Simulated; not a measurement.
# Formation energy of Cl_i in Li₂ZnCl₄

A Cl interstitial, placed in a void with 4 neighbours (Cl_i) in Li₂ZnCl₄ (Fd3̄m), in a supercell of 56 atoms. The total energies were computed with r²SCAN, at geometries from PBEsol. Formation energies are given with chemical potentials of the pure elements. For Cl this is the Cl-rich limit, where the defect costs the least; other conditions shift all charge states alike. The solid line is the lowest formation energy, dotted lines continue each charge state, and the slope is the charge.

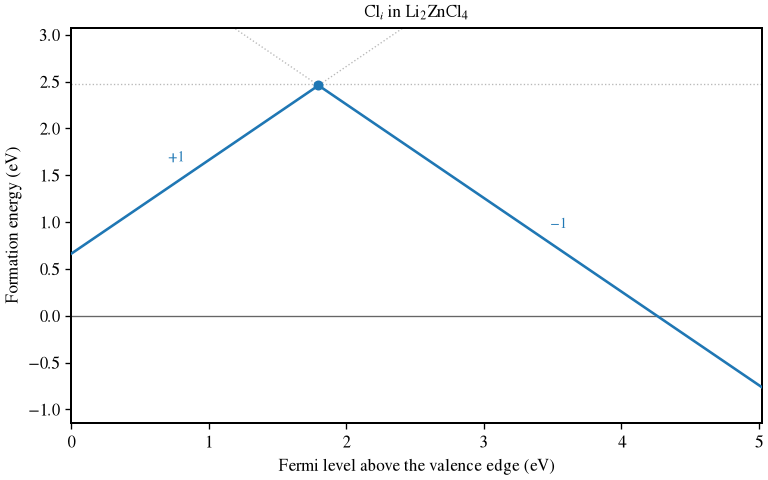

**Which charge state is the lowest with the Fermi level 4.0 eV above the valence edge, and what does the defect cost there?** −1, at 0.26 eV.

**Where is the level ε(+1/−1)?** 1.80 eV above the valence edge, which is 3.22 eV below the conduction edge.

**Does it act as a donor or an acceptor when the Fermi level is in the middle of the gap?** As an acceptor: it is negatively charged.

Where a line runs below zero the crystal would take up the defect until the Fermi level has moved. Charge states from +1 to −1 were run. Only this site was run; in some charge states another one may be lower. Charged states carry corrections for the periodic images and the potential's zero, of up to 0.45 eV. The gap is 5.02 eV in r²SCAN, as a rule still less than the measured one. Whether Li₂ZnCl₄ takes this structure at room conditions isn't tested here.

Measured cost of this study's runs, whether or not they are used above, all on 4 threads of Intel Xeon 6975P-C (Granite Rapids), shared host:

| run | level | formula | atoms | charge | k-mesh | cutoff | wall time |
| --- | --- | --- | --- | --- | --- | --- | --- |
| SCF | r2SCAN | Li16Zn8Cl33 | 57 | -1 | 1×1×1 | 500 eV | 15 s |
| SCF | r2SCAN, spin-polarised | Li16Zn8Cl33 | 57 | 0 | 1×1×1 | 500 eV | 38 s |
| SCF | r2SCAN | Li16Zn8Cl33 | 57 | +1 | 1×1×1 | 500 eV | 16 s |
| SCF | r2SCAN, spin-polarised | Li16Zn8Cl33 | 57 | +1 | 1×1×1 | 500 eV | 44 s |
| SCF | r2SCAN | Li2ZnCl4 | 56 | 0 | 1×1×1 | 500 eV | 10 s |
| SCF and bands | r2SCAN | Li2ZnCl4 | 14 | 0 | 5×5×5 | 500 eV | 11 s |
| place-levels (post-processing) | r2SCAN | Li16Zn8Cl33 | 57 | 0 | – | – | 0.27 s |

Each time is that of one step. Some steps read the files of earlier runs, which need not all be listed here.
